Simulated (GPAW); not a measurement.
# Se K edge of TaSe2 (R3m): cell size and cost

How large a supercell does the Se K edge of TaSe2 (R3m) need, and what does it cost? The absorber has 3 Ta at 2.61 Å (pyramidal, site symmetry 3m).

The runs were made apart and are set side by side; the one with the holes farthest apart serves as the reference. All curves get a further Gaussian of 1.5 eV full width, so that line shapes and meshes matter less.

## 1. Cost and result by level

| run | hole distance (Å) | k mesh | core time | raw zero (eV) | zero less the added terms (eV) | r.m.s. from the reference after the best shift (%) |
| --- | --- | --- | --- | --- | --- | --- |
| GPAW LDA, 9 atoms | 6.0 | 4×4×3 | 12 min | 12670.3 | - | 2 |
| GPAW LDA, 12 atoms | 6.9 | 5×5×5 | 34 min | 12670.3 | - | - |

Times are from shared hosts.

```
E (eV)  GPAW LDA, 9 atoms  GPAW LDA, 12 atoms
  -2.0               0.01                0.01
  -0.5               0.09                0.09
   1.0               0.56                0.56
   2.5               1.43                1.42
   4.0               1.33                1.33
   5.5               0.82                0.84
   7.0               0.83                0.84
   8.5               1.08                1.08
  10.0               1.24                1.19
  11.5               1.32                1.32
  13.0               1.17                1.24
  14.5               0.91                0.92
  16.0               0.78                0.76
  17.5               0.79                0.78
  19.0               0.81                0.81
  20.5               0.83                0.81
  22.0               0.86                0.88
  23.5               0.93                0.94
  25.0               0.98                0.98
  26.5               0.97                0.98
  28.0               0.94                0.94
  29.5               0.92                0.92
  31.0               0.94                0.93
```

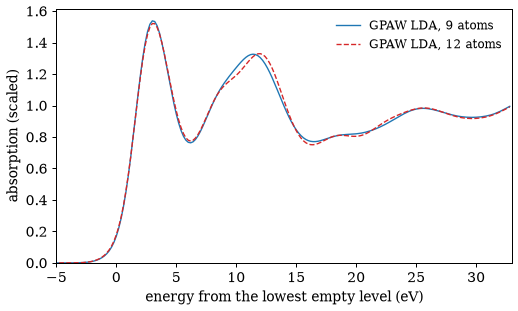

The spectra after the common broadening.

## 2. Reading

The smallest cell differs from the reference by 2 % r.m.s. after a shift of 0.0 eV at 0.37 of its cost, so it already gives the shape. Its highest intensity below 24 eV lies at 3.0 eV against 3.0 eV. Whether the reference itself is converged wasn't tested.

The script folds with a Gaussian, whereas the core hole's own line is a Lorentzian, so the onset is too steep and the first peak too high. Lifetime broadening is put in by hand, and intensities beyond about 20 eV depend on it. An odd electron count makes a spin-paired run metallic (right for a metal, not for a magnetic or distorted insulator) in TaSe2 (R3m) and TaSe2 (R3m). Some cells keep the holes under 6.5 Å apart, so shapes are probably not fully converged. TaSe2 (R3m) and TaSe2 (R3m) have several inequivalent sites of the absorber; only the listed one is shown, while a measurement adds them all. The structures are entries of the Materials Project (computed), used as given.

Measured cost of this study's runs, whether or not they are used above (GPAW, LDA, TaSe2, cutoff 430 eV), on shared hosts:

| run | atoms | k-mesh | spectrum's k-mesh | empty bands | core hole | hardware | runs | wall time |
| --- | --- | --- | --- | --- | --- | --- | --- | --- |
| SCF | 3 | 8×8×8 | – | – | – | 4 MPI ranks of Arm Neoverse V2 | 1 | 66 s |
| SCF | 12 | 4×4×4 | – | – | – | 4 MPI ranks of Arm Neoverse V2 | 1 | 63 s |
| core-level spectrum | 12 | 4×4×4 | 5×5×5 | 190 | XCH | 4 MPI ranks of Arm Neoverse V2 | 1 | 8.5 min |
| SCF | 3 | 8×8×8 | – | – | – | 2 MPI ranks of Arm Neoverse V1 | 1 | 2.8 min |
| SCF | 9 | 3×3×3 | – | – | – | 2 MPI ranks of Arm Neoverse V1 | 4 | 45 to 48 s each |
| core-level spectrum | 9 | 3×3×3 | 4×4×3 | 143 | XCH | 2 MPI ranks of Arm Neoverse V1 | 1 | 6.2 min |

[Logs are printed without paths, hosts, clocks, repeated set-up lines and the standing remarks that a program may print on its own settings, such as how far it seeks lower states.]

[Hosts, paths, dates, database ids (printed as entryN), source tags and the programs' standing remarks are cut or masked in the printed files.]
